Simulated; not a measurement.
# GaH2+ (triplet): one geometry, many settings at angle H2–Ga1–H3 = 125.9°

Aim: run GaH2+ (triplet) at one geometry under a spread of methods and options, and see what each costs and gives.

Method: the settings change from run to run; program: unnamed code, Gaussian basis.

9 further runs of the same task are left out: 6 that didn't finish, 3 set aside as unsound or not needed.

## 1. The geometry

The geometry derives from a PBE0/def2-TZVP stationary point (not a proven minimum). One angle is set to the value named; bond lengths are kept. No spin-orbit coupling is included. The filled d shell of Ga may be among the frozen orbitals whatever the setting's name suggests; the logs give the count.

3 atoms, charge 1, spin multiplicity 3.

Atoms are counted from 1 here; the program's logs count them from 0.

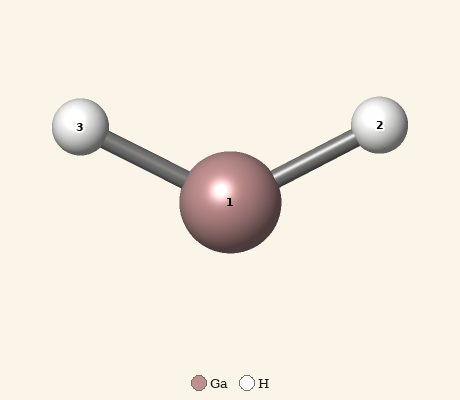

The structure; gallium pink, hydrogen white; atoms are numbered from 1 in the order of the file.

## 2. MP2 on UHF/6-31G

Input file in.yaml:

```yaml
crystal:
  periodic: [false, false, false]
  atoms:
    - {symbol: Ga, position_ang: [0.000000, 0.000000, -0.022595]}
    - {symbol: H, position_ang: [0.000000, 1.574737, 0.781505]}
    - {symbol: H, position_ang: [0.000000, -1.574737, 0.781505]}
basis:
  gaussian: {orbitals: 6-31G}
total_charge: 1
magnetization: {spin_polarized: true, initial_magnetization: 2}
correlation: {method: mp2, electrons: outside_noble_gas}
```

Command:

```sh
$ dft run in.yaml --threads 1 --pin off --events-out ev --progress --plain --max-ram 2393MiB
```

The program printed:

```text
Functional definition: HF
  name "HF"
  cite "Fock, Z. Phys. 61, 126 (1930) doi:10.1007/BF01340294"
  parent pbe
  exchange = exact_x
  correlation = 0
316 factors; integrals over basis functions are off by at most 3.2e-4 eV
mean field evaluation 1: about -52344.9674 eV, gradient 5.6e0 eV
mean field evaluation 2: about -52344.9786 eV, gradient 5.6e0 eV
mean field evaluation 4: about -52345.5719 eV, gradient 1.5e0 eV
mean field evaluation 8: about -52345.5994 eV, gradient 2.6e-5 eV
mean field -52345.59935159 eV, -1923.6652950495 hartree, gradient 6.9e-7 eV, S^2 2.099212; 0 other end points of the search recorded, 0 dependent functions left out
14 core orbitals not correlated: weight in the atoms' cores, before any rotation towards them, 0.996 or more for the frozen orbitals, at most 0.002 for the correlated occupied ones
reference -52345.59935159 eV, -1923.6652950495 hartree; 3, 1 occupied and 16, 18 virtual orbitals, 316 factors
second order -0.53965885 eV of doubles, -0.00000000 eV of singles
Total energy: -52346.13901044 eV, -1923.6851271464 hartree
```

Run time: 1.4 s. Hardware: 1 thread of Intel Xeon at 2.50GHz, shared host.

From the report: ⟨S²⟩ of the determinant 2.099 (pure triplet: 2.00).

## 3. CCSDT/def2-mTZVP

Input file in.yaml:

```yaml
crystal:
  periodic: [false, false, false]
  atoms:
    - {symbol: Ga, position_ang: [0.000000, 0.000000, -0.022595]}
    - {symbol: H, position_ang: [0.000000, 1.574737, 0.781505]}
    - {symbol: H, position_ang: [0.000000, -1.574737, 0.781505]}
basis:
  gaussian: {orbitals: def2-mTZVP}
total_charge: 1
magnetization: {spin_polarized: false, initial_magnetization: 2}
hamiltonian: {xc: {name: r2SCAN}}
correlation: {method: ccsdt, electrons: outside_noble_gas}
```

Launched as before.

The program printed (excerpt; [...] marks lines left out):

```text
Functional definition: r2SCAN
  name "r2SCAN"
  cite "Furness, Kaplan, Ning, Perdew & Sun, J. Phys. Chem. Lett. 11, 8208 (2020) doi:10.1021/acs.jpclett.0c02405"
  cite "Furness, Kaplan, Ning, Perdew & Sun, J. Phys. Chem. Lett. 11, 9248 (2020) doi:10.1021/acs.jpclett.0c03077"
  parent r2scan
[...]
646 factors; integrals over basis functions are off by at most 1.2e-7 eV
[...]
mean field -52397.58954721 eV, -1925.5758994980 hartree, gradient 1.7e-7 eV, S^2 2.000000; 0 other end points of the search recorded, 0 dependent functions left out
14 core orbitals not correlated: weight in the atoms' cores, before any rotation towards them, 0.998 or more for the frozen orbitals, at most 0.001 for the correlated occupied ones
reference -52353.63891982 eV, -1923.9607437325 hartree; 3, 1 occupied and 25, 27 virtual orbitals, 646 factors
second order -1.03538250 eV of doubles, -0.34556046 eV of singles
cycle   1  -1.67170567 eV  change   -2.9e-1 eV  update   5.8e-2
[...]
cycle  13  -1.86453898 eV  change    1.2e-7 eV  update   2.3e-7
Total energy: -52355.50345880 eV, -1924.0292642762 hartree
```

Wall time 7.5 s (1 thread of Intel Xeon at 2.50GHz, shared host).

From the report: correlation -1.8645 eV; T1 0.050; largest double amplitude 0.12. The orbitals are Kohn-Sham ones, so correlation energy and T1 don't compare with those on Hartree-Fock orbitals.

## 4. NEVPT2(4,4)/aug-cc-pVDZ

Input file in.yaml:

```yaml
crystal:
  periodic: [false, false, false]
  atoms:
    - {symbol: Ga, position_ang: [0.000000, 0.000000, -0.022595]}
    - {symbol: H, position_ang: [0.000000, 1.574737, 0.781505]}
    - {symbol: H, position_ang: [0.000000, -1.574737, 0.781505]}
basis:
  gaussian: {orbitals: aug-cc-pVDZ}
total_charge: 1
magnetization: {spin_polarized: false, initial_magnetization: 2}
hamiltonian: {pseudopotentials: {relativity: scalar}}
correlation: {method: sc_nevpt2, electrons: outside_noble_gas, active_space: {window: {electrons: 4, orbitals: 4}, states: [{multiplicity: 3, weights: [1, 1]}]}}
accuracy: high
scf: {lower_state_search: light}
```

Launched as before.

The program printed (excerpt; [...] marks lines left out):

```text
Functional definition: HF
  name "HF"
  cite "Fock, Z. Phys. 61, 126 (1930) doi:10.1007/BF01340294"
  parent pbe
[...]
1030 factors; integrals over basis functions are off by at most 4.4e-9 eV
[...]
mean field -52762.53542066 eV, -1938.9874129781 hartree, gradient 2.6e-8 eV, S^2 2.000000; 2 other end points of the search recorded, 0 dependent functions left out
reference -52762.53542066 eV, -1938.9874129781 hartree; 17, 15 occupied and 37, 39 virtual orbitals, 1030 factors
state -52762.70227651 eV, -1938.9935448176 hartree
state -52760.81681055 eV, -1938.9242552216 hartree
state -52762.70227651 eV, -1938.9935448176 hartree; corrected -52763.74553087 eV, -1939.0318837081 hartree
state -52760.81681055 eV, -1938.9242552216 hartree; corrected -52761.47213836 eV, -1938.9483380746 hartree
Total energy: -52762.60883461 eV, -1938.9901108913 hartree
Relativity: scalar
```

It took 7.5 s on 1 thread of Intel Xeon at 2.50GHz, shared host.

From the report: 8 determinants; active occupations (of the averaged states) 1.89, 1.00, 0.59, 0.52.

## 5. MP2 on UHF/STO-3G

Input file in.yaml:

```yaml
crystal:
  periodic: [false, false, false]
  atoms:
    - {symbol: Ga, position_ang: [0.000000, 0.000000, -0.022595]}
    - {symbol: H, position_ang: [0.000000, 1.574737, 0.781505]}
    - {symbol: H, position_ang: [0.000000, -1.574737, 0.781505]}
basis:
  gaussian: {orbitals: STO-3G}
total_charge: 1
magnetization: {spin_polarized: true, initial_magnetization: 2}
correlation: {method: mp2, electrons: all}
accuracy: high
output: {forces: true}
```

Same command.

The program printed (excerpt; [...] marks lines left out):

```text
Functional definition: HF
  name "HF"
  cite "Fock, Z. Phys. 61, 126 (1930) doi:10.1007/BF01340294"
  parent pbe
[...]
235 factors; integrals over basis functions are off by at most 3.1e-9 eV
[...]
mean field -51751.47032623 eV, -1901.8314560826 hartree, gradient 9.8e-9 eV, S^2 2.000344; 20 other end points of the search recorded, 0 dependent functions left out
reference -51751.47032623 eV, -1901.8314560826 hartree; 17, 15 occupied and 3, 5 virtual orbitals, 235 factors
second order -0.81865785 eV of doubles, -0.00000000 eV of singles
[...]
Total energy: -51752.28898408 eV, -1901.8615412035 hartree
Atom 0 at     0.000000     0.000000    -0.022595 Å, force     0.000000     0.000000     1.866630 eV/Å
Atom 1 at     0.000000     1.574737     0.781505 Å, force    -0.000000    -2.244799    -0.933315 eV/Å
Atom 2 at     0.000000    -1.574737     0.781505 Å, force    -0.000000     2.244799    -0.933315 eV/Å
Dipole moment:     0.000000     0.000000     0.111259 e Å
```

Wall time 9 s (1 thread of Intel Xeon at 2.50GHz, shared host).

From the report: ⟨S²⟩ of the determinant 2.000 (pure triplet: 2.00).

## 6. CCSDT(Q) on UHF/def2-TZVP

in.yaml: that of step 5 with these lines changed.

```diff
@@ -7,7 +7,6 @@
 basis:
-  gaussian: {orbitals: STO-3G}
+  gaussian: {orbitals: def2-TZVP}
 total_charge: 1
 magnetization: {spin_polarized: true, initial_magnetization: 2}
-correlation: {method: mp2, electrons: all}
-accuracy: high
+correlation: {method: ccsdt_q, electrons: outside_noble_gas}
 output: {forces: true}
```

The command is unchanged.

The program printed (excerpt; [...] marks lines left out):

```text
Functional definition: HF
  name "HF"
  cite "Fock, Z. Phys. 61, 126 (1930) doi:10.1007/BF01340294"
  parent pbe
[...]
746 factors; integrals over basis functions are off by at most 2.1e-7 eV
[...]
mean field -52354.72959563 eV, -1924.0008253290 hartree, gradient 2.6e-6 eV, S^2 2.095359; 1 other end points of the search recorded, 0 dependent functions left out
determinant -52354.72959563 eV, -1924.0008253290 hartree, with singles and doubles -52356.17448542 eV, -1924.0539240493 hartree
determinant -52351.74096645 eV, -1923.8909952326 hartree, with singles and doubles -52353.67887451 eV, -1923.9622120401 hartree
14 core orbitals not correlated: weight in the atoms' cores, before any rotation towards them, 0.998 or more for the frozen orbitals, at most 0.001 for the correlated occupied ones
reference -52354.72959563 eV, -1924.0008253290 hartree; 3, 1 occupied and 43, 45 virtual orbitals, 746 factors
second order -0.93177586 eV of doubles, -0.00000000 eV of singles
cycle   1  -1.17000813 eV  change   -2.4e-1 eV  update   6.0e-2
[...]
cycle  14  -1.45740928 eV  change   -2.9e-8 eV  update   1.4e-7
perturbative correction -0.00029717 eV, -0.0000109208 hartree
[...]
Total energy: -52356.18730208 eV, -1924.0543950531 hartree
Atom 0 at     0.000000     0.000000    -0.022595 Å, force    -0.000000    -0.000000    -1.786842 eV/Å
Atom 1 at     0.000000     1.574737     0.781505 Å, force    -0.000000     0.256105     0.893421 eV/Å
Atom 2 at     0.000000    -1.574737     0.781505 Å, force    -0.000000    -0.256105     0.893421 eV/Å
Dipole moment:     0.000000     0.000000     0.247242 e Å
```

Wall time 82 s (1 thread of Intel Xeon at 2.50GHz, shared host); peak memory 0.77 GiB.

From the report: ⟨S²⟩ of the determinant 2.095 (pure triplet: 2.00); correlation -1.4577 eV; T1 0.034; largest double amplitude 0.12.

## 7. All runs side by side

```csv
level,correlated,functions,energy (eV),time
MP2 on UHF/6-31G,outside noble gas,33,-52346.1390,1.4 s
CCSDT/def2-mTZVP (on r2SCAN orbitals),outside noble gas,42,-52355.5035,7.5 s
"NEVPT2(4,4)/aug-cc-pVDZ (mean of several states, relativity set)",outside noble gas,54,-52762.6088,7.5 s
MP2 on UHF/STO-3G,all,20,-51752.2890,9 s
CCSDT(Q) on UHF/def2-TZVP,outside noble gas,60,-52356.1873,82 s
```

## 8. Summary of results

| quantity | value |
| --- | --- |
| runs | 5 |
| quickest | MP2 on UHF/6-31G, 1.4 s |
| slowest | CCSDT(Q) on UHF/def2-TZVP, 82 s |

In words: Total energies in different bases, with other cores or another treatment of relativity can't be set against each other. CCSDT(Q) on UHF/def2-TZVP took 57 times as long as MP2 on UHF/6-31G; the jobs differ in more than the method.
